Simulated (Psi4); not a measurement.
**CH2F2 (difluoromethane): a chain of runs**

Aim: a structure relaxation (B3LYP-D3(BJ)/def2-TZVP), then the harmonic vibrations of CH2F2 (difluoromethane). 

The calculation is run with Psi4 1.11.

**Measured values to compare with.**

From NIST CCCBDB, for the gas: dipole moment 1.97 D.

The results are compared with them further down.

## Step 1: Starting point

CH2F2: 5 atoms, total charge 0, spin state singlet. SMILES: `FCF`. Geometry: relaxed at PBE0-D4/def2-TZVP. The run starts from this shape.

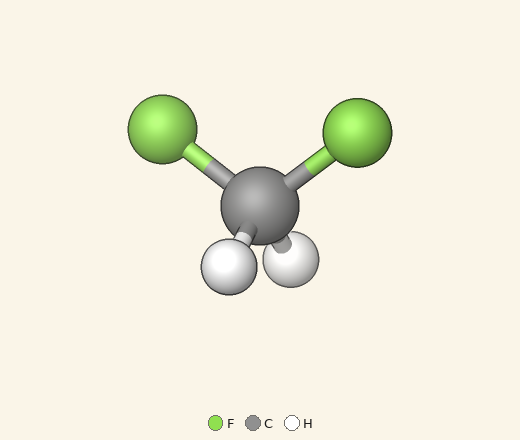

Viewed from a chosen angle; fluorine green, carbon grey, hydrogen white.

## Step 2: A structure relaxation at B3LYP-D3(BJ)/def2-TZVP (density fitting) (run 1)

Input file ch2f2.inp:

```
memory 1.6 GB

molecule system {
  0 1
  F     -1.073300     0.191200     0.698300
  C      0.010100    -0.016900    -0.082300
  F      1.090500    -0.179200     0.713200
  H     -0.142700    -0.932900    -0.659500
  H      0.165300     0.864200    -0.711100
}

set {
  geom_maxiter 60
}

opt('b3lyp-d3bj2b/def2-TZVP')
print_variables()
```

Launch:

```bash
$ psi4 -i ch2f2.inp -o ch2f2.out -n 1
```

ch2f2.out:

```text
[...]
  Running in c1 symmetry.
[...]
  Nuclear repulsion =   77.468210530799951
[...]
  Multiplicity = 1
[...]
  Nalpha       = 13
  Nbeta        = 13
[...]
    Number of basis functions: 105
[...]
   @DF-RKS iter   1:  -239.03271129814851   -3.08100e-01   4.08516e-03 DIIS/ADIIS
[...]
   @DF-RKS iter   5:  -239.09814541024940   -1.22213e-11   6.36299e-09 DIIS
[...]
    Orbital Energies [Eh]
    ---------------------
    Doubly Occupied:
       1A    -24.696647     2A    -24.696643     3A    -10.338160
       4A     -1.259748     5A     -1.204438     6A     -0.716667
       7A     -0.558415     8A     -0.554306     9A     -0.552199
      10A     -0.434768    11A     -0.424920    12A     -0.414573
      13A     -0.357519
[...]
  @DF-RKS Final Energy:  -239.09814541024940
   => Energetics <=
    Nuclear Repulsion Energy =             76.9975439526277938
    One-Electron Energy =                -484.0456482100471476
    Two-Electron Energy =                 189.8663905674328021
    DFT Exchange-Correlation Energy =     -21.9140598706071543
    Empirical Dispersion Energy =          -0.0023718496556653
    VV10 Nonlocal Energy =                  0.0000000000000000
    Total Energy =                       -239.0981454102494013
[...]
 Multipole Moments:
 ------------------------------------------------------------------------------------
     Multipole            Electronic (a.u.)      Nuclear  (a.u.)        Total (a.u.)
 ------------------------------------------------------------------------------------
 L = 1.  Multiply by 2.5417464519 to convert [e a0] to [Debye]
 Dipole X            :         -0.0035800            0.0050370            0.0014570
 Dipole Y            :          0.0538972           -0.0758773           -0.0219801
 Dipole Z            :          1.8570324           -2.6143840           -0.7573515
 Magnitude           :                                                    0.7576718
[...]
  -Total Gradient:
     Atom            X                  Y                   Z
    ------   -----------------  -----------------  -----------------
       1        0.000000185536     0.000001790600     0.000065351687
       2       -0.000000699997     0.000002194190     0.000071009084
       3       -0.000000064733     0.000001841616     0.000065534255
       4        0.000000132291     0.000002819569     0.000064119422
       5       -0.000000186533     0.000000933487     0.000064041981
[...]
    Final optimized geometry and variables:
    Molecular point group: c1
    Full point group: C1
    Geometry (in Angstrom), charge = 0, multiplicity = 1:
    F           -1.090128161898     0.193420697337     0.229771045381
    C            0.001072965782    -0.016172208823    -0.557227508101
    F            1.089214207099    -0.179647428947     0.244797017953
    H           -0.151816210666    -0.932368524294    -1.129819629730
    H            0.156269456241     0.865289817460    -1.181400298016
  Variable Map:
  ----------------------------------------------------------------------------
  "B3LYP-D3(BJ) DISPERSION CORRECTION ENERGY" =>      -0.002371849656
  "CURRENT ENERGY"                            =>    -239.098145410249
  "CURRENT REFERENCE ENERGY"                  =>    -239.098145410249
[...]
```

On the terminal:

```text
Optimizer: Optimization complete!
```

It took 30 s on 1 thread of Intel Xeon Platinum 8259CL at 2.50GHz (Skylake/Cascade Lake), shared host; peak memory 0.57 GiB.

Step by step:

```tsv
step	energy from the first frame kept (eV)	largest force (eV/Å)
0	0.0000	0.4994
1	-0.0040	0.1853
2	-0.0044	0.0453
3	-0.0044	0.0130
4	-0.0044	0.0037
```

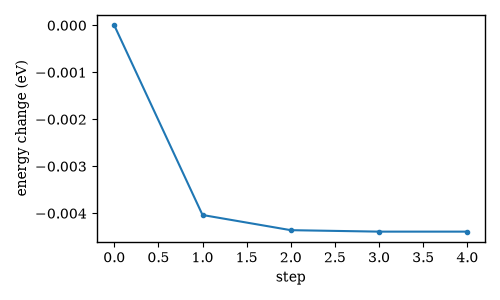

Energy along the run.

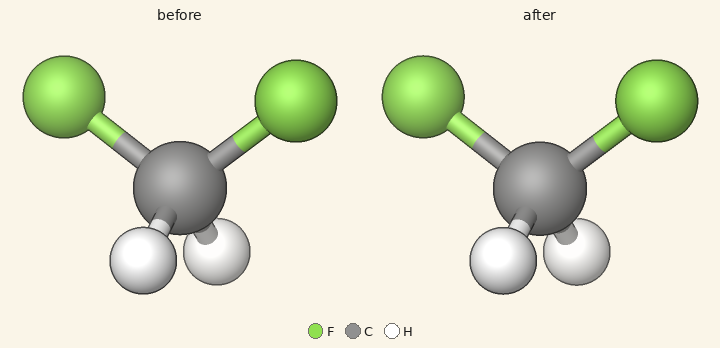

Before and after, at one scale.

After the run. Bond lengths: F1–C2 1.362 Å, C2–F3 1.362 Å, C2–H4 1.091 Å, C2–H5 1.091 Å. Angles: F1–C2–F3 108.6°, F1–C2–H4 108.7°, F1–C2–H5 108.7°, F3–C2–H4 108.7°, F3–C2–H5 108.7°, H4–C2–H5 113.5°.

## Step 3: Vibrational wavenumbers at B3LYP-D3(BJ)/def2-TZVP (density fitting) (run 2)

Input file ch2f2.inp:

```
memory 1600 mb

molecule {
  0 1
  F
  C 1 1.361622
  F 2 1.361623 1 108.57055
  H 2 1.091171 1 108.67837 3 118.04765
  H 2 1.09117 4 113.45553 1 -121.01037
  units angstrom
}

set t 298.15
set rotational_symmetry_number 2

E, wfn = freq('b3lyp-d3bj2b/def2-TZVP', return_wfn=True)
```

Launch:

```bash
$ psi4 ch2f2.inp ch2f2.out -n 1
```

ch2f2.out:

```text
[...]
  Running in c1 symmetry.
[...]
  Nuclear repulsion =   76.997567110007139
[...]
  Multiplicity = 1
[...]
  Nalpha       = 13
  Nbeta        = 13
[...]
    Number of basis functions: 105
[...]
   @DF-RKS iter   1:  -239.03387973885236   -3.34015e-01   4.05458e-03 ADIIS/DIIS
[...]
   @DF-RKS iter   9:  -239.09814438461299   -9.12337e-12   4.01019e-09 DIIS
[...]
    Orbital Energies [Eh]
    ---------------------
    Doubly Occupied:
       1A    -24.696648     2A    -24.696643     3A    -10.338160
       4A     -1.259748     5A     -1.204439     6A     -0.716666
       7A     -0.558417     8A     -0.554305     9A     -0.552198
      10A     -0.434769    11A     -0.424920    12A     -0.414573
      13A     -0.357519
[...]
  @DF-RKS Final Energy:  -239.09814438461299
   => Energetics <=
    Nuclear Repulsion Energy =             76.9975610594638624
    One-Electron Energy =                -484.0456803602830860
    Two-Electron Energy =                 189.8664064690383668
    DFT Exchange-Correlation Energy =     -21.9140597032888316
    Empirical Dispersion Energy =          -0.0023718495433059
    VV10 Nonlocal Energy =                  0.0000000000000000
    Total Energy =                       -239.0981443846129935
[...]
 Multipole Moments:
 ------------------------------------------------------------------------------------
     Multipole            Electronic (a.u.)      Nuclear  (a.u.)        Total (a.u.)
 ------------------------------------------------------------------------------------
 L = 1.  Multiply by 2.5417464519 to convert [e a0] to [Debye]
 Dipole X            :         -0.0001485            0.0000015           -0.0001469
 Dipole Y            :         -1.5084248            2.1236027            0.6151779
 Dipole Z            :         -1.0845033            1.5267913            0.4422880
 Magnitude           :                                                    0.7576692
[...]
  -Total Gradient:
     Atom            X                  Y                   Z
    ------   -----------------  -----------------  -----------------
       1       -0.000221763941    -0.000052981829    -0.000036827391
       2       -0.000408295096    -0.000057820783    -0.000043197286
       3        0.000056954736    -0.000052917743    -0.000038231984
       4        0.000287137423     0.000061651266     0.000253569734
       5        0.000289008404    -0.000166023803    -0.000328054307
[...]
  ==> Harmonic Vibrational Analysis <==
[...]
  Freq [cm^-1]                 526.2833           1077.5290           1109.9621
[...]
  IR activ [km/mol]             4.4298             255.1138            103.5814
[...]
  Freq [cm^-1]                1182.8484           1269.6343           1460.2224
[...]
  IR activ [km/mol]            17.9232              0.0000             17.2922
[...]
  Freq [cm^-1]                1532.5902           3051.1103           3121.3703
[...]
  IR activ [km/mol]             0.7267             43.8267             39.3298
[...]
  Total E_0, Enthalpy at 0 [K]                                                         -239.06549574 [Eh]
[...]
  Total H, Enthalpy at  298.15 [K]                                                     -239.06142170 [Eh]
[...]
  Total G, Gibbs energy at  298.15 [K]                                                 -239.08943298 [Eh]
[...]
```

The script printed:

```text
Warning: used thermodynamics relations inappropriate for low-frequency modes: ['526.2833']
```

Wall time 2.6 min (1 thread of Intel Xeon Platinum 8259CL at 2.50GHz (Skylake/Cascade Lake), shared host); peak memory 0.58 GiB.

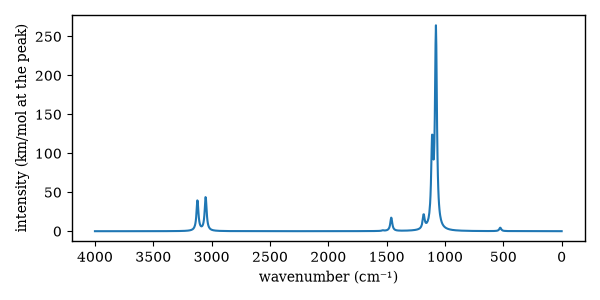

Harmonic infrared spectrum, unscaled, lines broadened by 10 cm⁻¹.

## Step 4: Results

| quantity | value |
| --- | --- |
| run 1, B3LYP-D3(BJ)/def2-TZVP: total energy at the end | -239.09815 Eh |
| run 1, B3LYP-D3(BJ)/def2-TZVP: dipole moment | 1.93 D |
| run 1, B3LYP-D3(BJ)/def2-TZVP: HOMO energy | -9.73 eV |
| run 1, B3LYP-D3(BJ)/def2-TZVP: LUMO energy | 1.36 eV |
| run 1, B3LYP-D3(BJ)/def2-TZVP: HOMO–LUMO gap | 11.08 eV |
| run 1, B3LYP-D3(BJ)/def2-TZVP: dispersion energy | -6.23 kJ/mol |
| run 2, B3LYP-D3(BJ)/def2-TZVP: lowest harmonic wavenumber | 526 cm⁻¹ |
| run 2, B3LYP-D3(BJ)/def2-TZVP: highest harmonic wavenumber | 3121 cm⁻¹ |
| run 2, B3LYP-D3(BJ)/def2-TZVP: zero-point energy | 85.7 kJ/mol |
| run 2, B3LYP-D3(BJ)/def2-TZVP: ideal-gas entropy at 298.15 K (symmetry number 2 as used) | 59.0 cal/(mol K) |

In words: The optimisation (run 1, B3LYP-D3(BJ)/def2-TZVP) took 5 steps and changed the energy by -0.004 eV. All 9 modes (run 2, B3LYP-D3(BJ)/def2-TZVP) are real, so the shape is a minimum at this level. Experiment gives 1.97 D for the dipole moment (NIST CCCBDB), so the computed value is 0.04 D (2.2 %) too low.
